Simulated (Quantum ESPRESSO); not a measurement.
**Collinear magnetic orders of CoGe with Quantum ESPRESSO**

A self-consistent run ends on one state, which hangs on the start. Several orders of CoGe are started in Quantum ESPRESSO and their energies compared.

Calculated with Quantum ESPRESSO 7.5; PBE; plane waves with GBRV 1.5 PBE potentials, no spin-orbit coupling.

## Step 1: Set-up

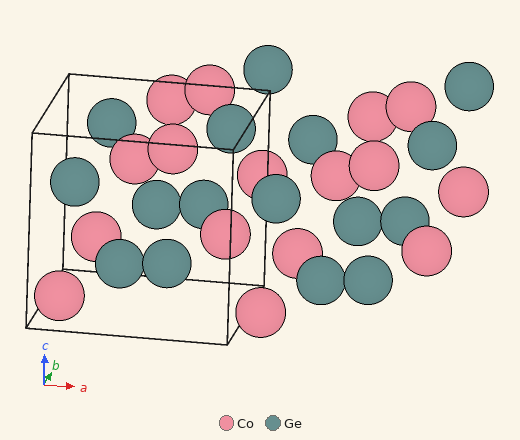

The starting structure, seen slightly off an axis (cobalt pink, germanium teal). 2×2×1 cells are drawn.

The cell comes from Materials Project 2023-11-01, a database of computed structures, and need not be the stable phase.

## Step 2: Run 1 (ferro ++++)

The signs are those of the starting moments on the seeded atoms, the atoms that are given a moment.

pw.in reads:

```
&CONTROL
  calculation = 'scf'
  prefix = 'pwscf'
  outdir = './tmp'
  pseudo_dir = './pseudo'
  disk_io = 'nowf'
/
&SYSTEM
  ibrav = 0
  celldm(1) = 8
  nat = 8
  ntyp = 2
  ecutwfc = 40
  ecutrho = 280
  nbnd = 81
  occupations = 'smearing'
  smearing = 'fd'
  degauss = 0.00367493
  nspin = 2
  starting_magnetization(1) = 0.1176
  starting_magnetization(2) = 0
/
&ELECTRONS
  conv_thr = 1.6d-08
  electron_maxstep = 150
  mixing_beta = 0.3
/
ATOMIC_SPECIES
Co     58.9332 co_pbe_v1.2.uspp.F.UPF
Ge     72.6300 ge_pbe_v1.4.uspp.F.UPF
CELL_PARAMETERS alat
   1.0817441127580    0.0000000000000    0.0000000000000
   0.0000000000000    1.0817441127580    0.0000000000000
   0.0000000000000    0.0000000000000    1.0817441127580
ATOMIC_POSITIONS crystal
Co      0.1368306200    0.1368306200    0.1368306200
Co      0.3631693800    0.8631693800    0.6368306200
Co      0.6368306200    0.3631693800    0.8631693800
Co      0.8631693800    0.6368306200    0.3631693800
Ge      0.8398082100    0.8398082100    0.8398082100
Ge      0.6601917900    0.1601917900    0.3398082100
Ge      0.3398082100    0.6601917900    0.1601917900
Ge      0.1601917900    0.3398082100    0.6601917900
K_POINTS automatic
8 8 8 0 0 0
```

The run is started by

```sh
$ OMP_NUM_THREADS=1 mpirun -n 4 pw.x -nk 4 -in pw.in > pw.out
```

Log:

```text
Program PWSCF v.7.5 starts

     Message from routine setup:
     using ibrav=0 with symmetry is DISCOURAGED, use correct ibrav instead

     K-points division:     npool     =       4
     Subspace diagonalization in iterative solution of the eigenvalue problem:

     G-vector sticks info
     --------------------
     sticks:   dense  smooth     PW     G-vecs:    dense   smooth      PW
     Sum        1669     949    293                51435    22119    3743

     Using Slab Decomposition

     bravais-lattice index     =            0
     lattice parameter (alat)  =       8.0000  a.u.
     unit-cell volume          =     648.1023 (a.u.)^3
     number of atoms/cell      =            8
     number of atomic types    =            2
     number of electrons       =       124.00
     number of Kohn-Sham states=           81
     kinetic-energy cutoff     =      40.0000  Ry
     charge density cutoff     =     280.0000  Ry
     scf convergence threshold =      1.6E-08
     mixing beta               =       0.3000
     number of iterations used =            8  plain     mixing
     Exchange-correlation=  SLA  PW   PBX  PBC
                           (   1   4   3   4   0   0   0)

     celldm(1)=   8.000000  celldm(2)=   0.000000  celldm(3)=   0.000000
     celldm(4)=   0.000000  celldm(5)=   0.000000  celldm(6)=   0.000000

     crystal axes: (cart. coord. in units of alat)
               a(1) = (   1.081744   0.000000   0.000000 )
               a(2) = (   0.000000   1.081744   0.000000 )
               a(3) = (   0.000000   0.000000   1.081744 )

     reciprocal axes: (cart. coord. in units 2 pi/alat)
               b(1) = (  0.924433  0.000000  0.000000 )
               b(2) = (  0.000000  0.924433  0.000000 )
               b(3) = (  0.000000  0.000000  0.924433 )

     PseudoPot. # 1 for Co read from file:
     co_pbe_v1.2.uspp.F.UPF
     Pseudo is Ultrasoft + core correction, Zval = 17.0
     Generated by new atomic code, or converted to UPF format
     Using radial grid of  863 points,  6 beta functions with:
                l(1) =   0
                l(2) =   0
                l(3) =   1
                l(4) =   1
                l(5) =   2
                l(6) =   2
     Q(r) pseudized with  8 coefficients,  rinner =    1.200   1.200   1.200
                                                       1.200   1.200

     PseudoPot. # 2 for Ge read from file:
     ge_pbe_v1.4.uspp.F.UPF
     Pseudo is Ultrasoft + core correction, Zval = 14.0
     Generated by new atomic code, or converted to UPF format
     Using radial grid of  873 points,  6 beta functions with:
                l(1) =   0
                l(2) =   0
                l(3) =   1
                l(4) =   1
                l(5) =   2
                l(6) =   2
     Q(r) pseudized with  8 coefficients,  rinner =    1.400   1.400   1.400
                                                       1.400   1.400

     atomic species   valence    mass     pseudopotential
     Co               17.00    58.93320     Co( 1.00)
     Ge               14.00    72.63000     Ge( 1.00)

     Starting magnetic structure
     atomic species   magnetization
     Co              0.118
     Ge              0.000

     12 Sym. Ops. (no inversion) found ( 9 have fractional translation)

   Cartesian axes

     site n.     atom                  positions (alat units)
         1        Co     tau(   1) = (   0.1480157   0.1480157   0.1480157  )
         2        Co     tau(   2) = (   0.3928563   0.9337284   0.6888878  )
         3        Co     tau(   3) = (   0.6888878   0.3928563   0.9337284  )
         4        Co     tau(   4) = (   0.9337284   0.6888878   0.3928563  )
         5        Ge     tau(   5) = (   0.9084576   0.9084576   0.9084576  )
         6        Ge     tau(   6) = (   0.7141586   0.1732865   0.3675855  )
         7        Ge     tau(   7) = (   0.3675855   0.7141586   0.1732865  )
         8        Ge     tau(   8) = (   0.1732865   0.3675855   0.7141586  )

     number of k points=    45  Fermi-Dirac smearing, width (Ry)=  0.0037
                       cart. coord. in units 2pi/alat
        k(    1) = (   0.0000000   0.0000000   0.0000000), wk =   0.0019531
        k(    2) = (   0.0000000   0.0000000   0.1155541), wk =   0.0117188
        k(    3) = (   0.0000000   0.0000000   0.2311083), wk =   0.0117188
        k(    4) = (   0.0000000   0.0000000   0.3466624), wk =   0.0117188
        k(    5) = (   0.0000000   0.0000000  -0.4622165), wk =   0.0058594
        [... 40 further k-points ...]

     Dense  grid:    51435 G-vectors     FFT dimensions: (  48,  48,  48)

     Smooth grid:    22119 G-vectors     FFT dimensions: (  36,  36,  36)

     Check: negative core charge=   -0.000026
     Generating pointlists ...
     new r_m :   0.2296 (alat units)  1.8365 (a.u.) for type    1
     new r_m :   0.2296 (alat units)  1.8365 (a.u.) for type    2

     Initial potential from superposition of free atoms

     starting charge     119.9965, renormalised to     124.0000
     Starting wfcs are   88 randomized atomic wfcs

     Self-consistent Calculation

     iteration #  1     ecut=    40.00 Ry     beta= 0.30
     Davidson diagonalization with overlap
     ethr =  1.00E-02,  avg # of iterations =  4.2

     total energy              =   -2044.81948909 Ry
     estimated scf accuracy    <      14.20516976 Ry

     total magnetization       =     4.16 Bohr mag/cell
     absolute magnetization    =     5.20 Bohr mag/cell

     iteration #  2     ecut=    40.00 Ry     beta= 0.30
     Davidson diagonalization with overlap
     ethr =  1.00E-02,  avg # of iterations =  2.1

     total energy              =   -2047.11128467 Ry
     estimated scf accuracy    <      14.16036880 Ry

     total magnetization       =     0.73 Bohr mag/cell
     absolute magnetization    =     1.55 Bohr mag/cell

     iteration #  3     ecut=    40.00 Ry     beta= 0.30
     Davidson diagonalization with overlap
     ethr =  1.00E-02,  avg # of iterations =  1.1

     total energy              =   -2048.52421475 Ry
     estimated scf accuracy    <       0.38187810 Ry

     total magnetization       =     2.70 Bohr mag/cell
     absolute magnetization    =     3.84 Bohr mag/cell

     [... further iterations left out ...]

     iteration # 13     ecut=    40.00 Ry     beta= 0.30
     Davidson diagonalization with overlap
     ethr =  2.76E-10,  avg # of iterations =  2.4

     total energy              =   -2048.65319130 Ry
     estimated scf accuracy    <       0.00000051 Ry

     total magnetization       =     0.00 Bohr mag/cell
     absolute magnetization    =     0.01 Bohr mag/cell

     iteration # 14     ecut=    40.00 Ry     beta= 0.30
     Davidson diagonalization with overlap
     ethr =  2.76E-10,  avg # of iterations =  3.0

     total energy              =   -2048.65319393 Ry
     estimated scf accuracy    <       0.00000199 Ry

     total magnetization       =    -0.00 Bohr mag/cell
     absolute magnetization    =     0.01 Bohr mag/cell

     iteration # 15     ecut=    40.00 Ry     beta= 0.30
     Davidson diagonalization with overlap
     ethr =  2.76E-10,  avg # of iterations =  2.4

     total energy              =   -2048.65319451 Ry
     estimated scf accuracy    <       0.00000007 Ry

     total magnetization       =    -0.00 Bohr mag/cell
     absolute magnetization    =     0.00 Bohr mag/cell

     iteration # 16     ecut=    40.00 Ry     beta= 0.30
     Davidson diagonalization with overlap
     ethr =  5.55E-11,  avg # of iterations =  1.5

     Magnetic moment per site  (integrated on atomic sphere of radius R)
     atom   1 (R=0.230)  charge= 15.4247  magn= -0.0001
     atom   2 (R=0.230)  charge= 15.4247  magn= -0.0001
     atom   3 (R=0.230)  charge= 15.4247  magn= -0.0001
     atom   4 (R=0.230)  charge= 15.4247  magn= -0.0001
     atom   5 (R=0.230)  charge= 11.6488  magn=  0.0000
     atom   6 (R=0.230)  charge= 11.6488  magn=  0.0000
     atom   7 (R=0.230)  charge= 11.6488  magn=  0.0000
     atom   8 (R=0.230)  charge= 11.6488  magn=  0.0000

     End of self-consistent calculation

     [... lines left out ...]
     the Fermi energy is    17.6673 ev

!    total energy              =   -2048.65319453 Ry
     estimated scf accuracy    <          6.8E-09 Ry
     smearing contrib. (-TS)   =      -0.00144939 Ry
     internal energy E=F+TS    =   -2048.65174514 Ry

     The total energy is F=E-TS. E is the sum of the following terms:
     one-electron contribution =   -1031.31702839 Ry
     hartree contribution      =     629.03579211 Ry
     xc contribution           =    -364.94917592 Ry
     ewald contribution        =   -1281.42133294 Ry

     total magnetization       =    -0.00 Bohr mag/cell
     absolute magnetization    =     0.00 Bohr mag/cell

     convergence has been achieved in  16 iterations

=------------------------------------------------------------------------------=
   JOB DONE.
=------------------------------------------------------------------------------=
```

The job ended after 81 s (4 MPI ranks of Intel Xeon 6975P-C (Granite Rapids), shared host; peak memory 0.82 GiB).

Spin moment in the atom's sphere by atom:

```tsv
atom	spin moment in the atom's sphere (μB)
Co1	-0.0001
Co2	-0.0001
Co3	-0.0001
Co4	-0.0001
Ge5	0.0000
Ge6	0.0000
Ge7	0.0000
Ge8	0.0000
```

Numbers from this step:

* smearing term TS: 0.01972 eV
* magnetization: 0 μB
* absolute magnetization: 0 μB
* final state: non-magnetic

## Step 3: Run 2 (antiferro ++−−)

pw.in, as its differences from that of step 2:

```diff
@@ -11,6 +11,6 @@
   nat = 8
-  ntyp = 2
+  ntyp = 3
   ecutwfc = 40
   ecutrho = 280
-  nbnd = 81
+  nbnd = 77
   occupations = 'smearing'
@@ -20,3 +20,4 @@
   starting_magnetization(1) = 0.1176
-  starting_magnetization(2) = 0
+  starting_magnetization(2) = -0.1176
+  starting_magnetization(3) = 0
 /
@@ -28,3 +29,4 @@
 ATOMIC_SPECIES
-Co     58.9332 co_pbe_v1.2.uspp.F.UPF
+Co1    58.9332 co_pbe_v1.2.uspp.F.UPF
+Co2    58.9332 co_pbe_v1.2.uspp.F.UPF
 Ge     72.6300 ge_pbe_v1.4.uspp.F.UPF
@@ -35,6 +37,6 @@
 ATOMIC_POSITIONS crystal
-Co      0.1368306200    0.1368306200    0.1368306200
-Co      0.3631693800    0.8631693800    0.6368306200
-Co      0.6368306200    0.3631693800    0.8631693800
-Co      0.8631693800    0.6368306200    0.3631693800
+Co1     0.1368306200    0.1368306200    0.1368306200
+Co1     0.3631693800    0.8631693800    0.6368306200
+Co2     0.6368306200    0.3631693800    0.8631693800
+Co2     0.8631693800    0.6368306200    0.3631693800
 Ge      0.8398082100    0.8398082100    0.8398082100
```

Log:

```text
[banner, memory and clock lines left out]
Program PWSCF v.7.5 starts

     Message from routine setup:
     using ibrav=0 with symmetry is DISCOURAGED, use correct ibrav instead

     bravais-lattice index     =            0
     lattice parameter (alat)  =       8.0000  a.u.
     unit-cell volume          =     648.1023 (a.u.)^3
     number of atoms/cell      =            8
     number of atomic types    =            3
     number of electrons       =       124.00
     number of Kohn-Sham states=           77
     kinetic-energy cutoff     =      40.0000  Ry
     charge density cutoff     =     280.0000  Ry
     scf convergence threshold =      1.6E-08
     mixing beta               =       0.3000
     number of iterations used =            8  plain     mixing
     Exchange-correlation=  SLA  PW   PBX  PBC
                           (   1   4   3   4   0   0   0)

     celldm(1)=   8.000000  celldm(2)=   0.000000  celldm(3)=   0.000000
     celldm(4)=   0.000000  celldm(5)=   0.000000  celldm(6)=   0.000000

     crystal axes: (cart. coord. in units of alat)
               a(1) = (   1.081744   0.000000   0.000000 )
               a(2) = (   0.000000   1.081744   0.000000 )
               a(3) = (   0.000000   0.000000   1.081744 )

     reciprocal axes: (cart. coord. in units 2 pi/alat)
               b(1) = (  0.924433  0.000000  0.000000 )
               b(2) = (  0.000000  0.924433  0.000000 )
               b(3) = (  0.000000  0.000000  0.924433 )

     PseudoPot. # 1 for Co read from file:
     co_pbe_v1.2.uspp.F.UPF
     Pseudo is Ultrasoft + core correction, Zval = 17.0

     PseudoPot. # 2 for Co read from file:
     co_pbe_v1.2.uspp.F.UPF
     Pseudo is Ultrasoft + core correction, Zval = 17.0

     PseudoPot. # 3 for Ge read from file:
     ge_pbe_v1.4.uspp.F.UPF
     Pseudo is Ultrasoft + core correction, Zval = 14.0

     atomic species   valence    mass     pseudopotential
     Co1              17.00    58.93320     Co( 1.00)
     Co2              17.00    58.93320     Co( 1.00)
     Ge               14.00    72.63000     Ge( 1.00)

     Starting magnetic structure
     atomic species   magnetization
     Co1             0.118
     Co2            -0.118
     Ge              0.000

      2 Sym. Ops. (no inversion) found ( 1 have fractional translation)

   Cartesian axes

     site n.     atom                  positions (alat units)
         1        Co1    tau(   1) = (   0.1480157   0.1480157   0.1480157  )
         2        Co1    tau(   2) = (   0.3928563   0.9337284   0.6888878  )
         3        Co2    tau(   3) = (   0.6888878   0.3928563   0.9337284  )
         4        Co2    tau(   4) = (   0.9337284   0.6888878   0.3928563  )
         5        Ge     tau(   5) = (   0.9084576   0.9084576   0.9084576  )
         6        Ge     tau(   6) = (   0.7141586   0.1732865   0.3675855  )
         7        Ge     tau(   7) = (   0.3675855   0.7141586   0.1732865  )
         8        Ge     tau(   8) = (   0.1732865   0.3675855   0.7141586  )

     number of k points=   170  Fermi-Dirac smearing, width (Ry)=  0.0037

     Number of k-points >= 100: set verbosity='high' to print them.

     Dense  grid:    51435 G-vectors     FFT dimensions: (  48,  48,  48)

     Smooth grid:    22119 G-vectors     FFT dimensions: (  36,  36,  36)

     Check: negative core charge=   -0.000026
     Generating pointlists ...
     new r_m :   0.2296 (alat units)  1.8365 (a.u.) for type    1
     new r_m :   0.2296 (alat units)  1.8365 (a.u.) for type    2
     new r_m :   0.2296 (alat units)  1.8365 (a.u.) for type    3

     Initial potential from superposition of free atoms

     starting charge     119.9965, renormalised to     124.0000
     Starting wfcs are   88 randomized atomic wfcs

     Self-consistent Calculation

     iteration #  1     ecut=    40.00 Ry     beta= 0.30
     Davidson diagonalization with overlap
     ethr =  1.00E-02,  avg # of iterations =  2.6

     total energy              =   -2045.06841655 Ry
     estimated scf accuracy    <      13.63486353 Ry

     total magnetization       =     0.00 Bohr mag/cell
     absolute magnetization    =     5.74 Bohr mag/cell

     iteration #  2     ecut=    40.00 Ry     beta= 0.30
     Davidson diagonalization with overlap
     ethr =  1.00E-02,  avg # of iterations =  2.0

     total energy              =   -2047.23711455 Ry
     estimated scf accuracy    <      12.82040672 Ry

     total magnetization       =    -0.00 Bohr mag/cell
     absolute magnetization    =     1.70 Bohr mag/cell

     [... further iterations left out ...]

     iteration # 15     ecut=    40.00 Ry     beta= 0.30
     Davidson diagonalization with overlap
     ethr =  1.17E-10,  avg # of iterations =  2.0

     total energy              =   -2048.65319452 Ry
     estimated scf accuracy    <       0.00000002 Ry

     total magnetization       =     0.00 Bohr mag/cell
     absolute magnetization    =     0.00 Bohr mag/cell

     iteration # 16     ecut=    40.00 Ry     beta= 0.30
     Davidson diagonalization with overlap
     ethr =  1.51E-11,  avg # of iterations =  2.0

     Magnetic moment per site  (integrated on atomic sphere of radius R)
     atom   1 (R=0.230)  charge= 15.4247  magn= -0.0000
     atom   2 (R=0.230)  charge= 15.4247  magn= -0.0000
     atom   3 (R=0.230)  charge= 15.4247  magn=  0.0000
     atom   4 (R=0.230)  charge= 15.4247  magn=  0.0000
     atom   5 (R=0.230)  charge= 11.6487  magn=  0.0000
     atom   6 (R=0.230)  charge= 11.6487  magn=  0.0000
     atom   7 (R=0.230)  charge= 11.6487  magn= -0.0000
     atom   8 (R=0.230)  charge= 11.6487  magn= -0.0000

     End of self-consistent calculation

     Number of k-points >= 100: set verbosity='high' to print the bands.

     the Fermi energy is    17.6672 ev

!    total energy              =   -2048.65319453 Ry
     estimated scf accuracy    <          5.7E-09 Ry
     smearing contrib. (-TS)   =      -0.00144933 Ry
     internal energy E=F+TS    =   -2048.65174520 Ry

     The total energy is F=E-TS. E is the sum of the following terms:
     one-electron contribution =   -1031.31867668 Ry
     hartree contribution      =     629.03763471 Ry
     xc contribution           =    -364.94937029 Ry
     ewald contribution        =   -1281.42133294 Ry

     total magnetization       =     0.00 Bohr mag/cell
     absolute magnetization    =     0.00 Bohr mag/cell

     convergence has been achieved in  16 iterations
```

Elapsed: 4.7 min, on 4 MPI ranks; peak memory 1.6 GiB; 19 min of CPU time.

The spin moment in the atom's sphere vanishes on all atoms.

Read from the output:

```
smearing term TS       : 0.01972 eV
magnetization          : 0 μB
absolute magnetization : 0 μB
final state            : non-magnetic
```

## Step 4: Run 3, typed as ferri +++−

pw.in, as its differences from that of step 3:

```diff
@@ -14,3 +14,3 @@
   ecutrho = 280
-  nbnd = 77
+  nbnd = 79
   occupations = 'smearing'
@@ -39,3 +39,3 @@
 Co1     0.3631693800    0.8631693800    0.6368306200
-Co2     0.6368306200    0.3631693800    0.8631693800
+Co1     0.6368306200    0.3631693800    0.8631693800
 Co2     0.8631693800    0.6368306200    0.3631693800
```

Log:

```text
     [... lines left out ...]
Program PWSCF v.7.5 starts
     [... lines left out ...]
     number of atoms/cell      =            8
     [... lines left out ...]
     number of electrons       =       124.00
     number of Kohn-Sham states=           79
     kinetic-energy cutoff     =      40.0000  Ry
     charge density cutoff     =     280.0000  Ry
     scf convergence threshold =      1.6E-08
     [... lines left out ...]
      3 Sym. Ops. (no inversion) found ( 2 have fractional translation)
     [... lines left out ...]
     number of k points=    90  Fermi-Dirac smearing, width (Ry)=  0.0037
     [... lines left out ...]
     iteration # 18     ecut=    40.00 Ry     beta= 0.30
     [... lines left out ...]
     Magnetic moment per site  (integrated on atomic sphere of radius R)
     atom   1 (R=0.230)  charge= 15.4247  magn= -0.0001
     atom   2 (R=0.230)  charge= 15.4247  magn= -0.0001
     atom   3 (R=0.230)  charge= 15.4247  magn= -0.0001
     atom   4 (R=0.230)  charge= 15.4247  magn=  0.0002
     atom   5 (R=0.230)  charge= 11.6487  magn= -0.0000
     atom   6 (R=0.230)  charge= 11.6487  magn= -0.0000
     atom   7 (R=0.230)  charge= 11.6487  magn= -0.0000
     atom   8 (R=0.230)  charge= 11.6487  magn=  0.0000
     [... lines left out ...]
     the Fermi energy is    17.6672 ev
!    total energy              =   -2048.65319453 Ry
     estimated scf accuracy    <          1.0E-08 Ry
     smearing contrib. (-TS)   =      -0.00144933 Ry
     [... lines left out ...]
     total magnetization       =    -0.00 Bohr mag/cell
     absolute magnetization    =     0.00 Bohr mag/cell
     convergence has been achieved in  18 iterations
```

Wall time 2.6 min (4 MPI ranks); peak memory 1.1 GiB.

Spin moment in the atom's sphere by atom:

```tsv
atom	spin moment in the atom's sphere (μB)
Co1	-0.0001
Co2	-0.0001
Co3	-0.0001
Co4	0.0002
Ge5	0.0000
Ge6	0.0000
Ge7	0.0000
Ge8	0.0000
```

Numbers from this step:

```yaml
smearing_term_ts: 0.01972 eV
magnetization: 0 μB
absolute_magnetization: 0 μB
final_state: non-magnetic
```

[end of part 1 of 2]

[Logs and program files are shortened in this print: banners, set-up blocks, solver, clock and traceback lines can be left out without a mark of their own.]

[Logs are printed without paths, hosts, clocks, repeated set-up lines and the standing remarks that a program may print on its own settings, such as how far it seeks lower states.]

[Hosts, paths, dates, database ids (printed as entryN), source tags and the programs' standing remarks are cut or masked in the printed files.]

[Where a cell is said to come from a database of computed structures, the database is the Materials Project.]
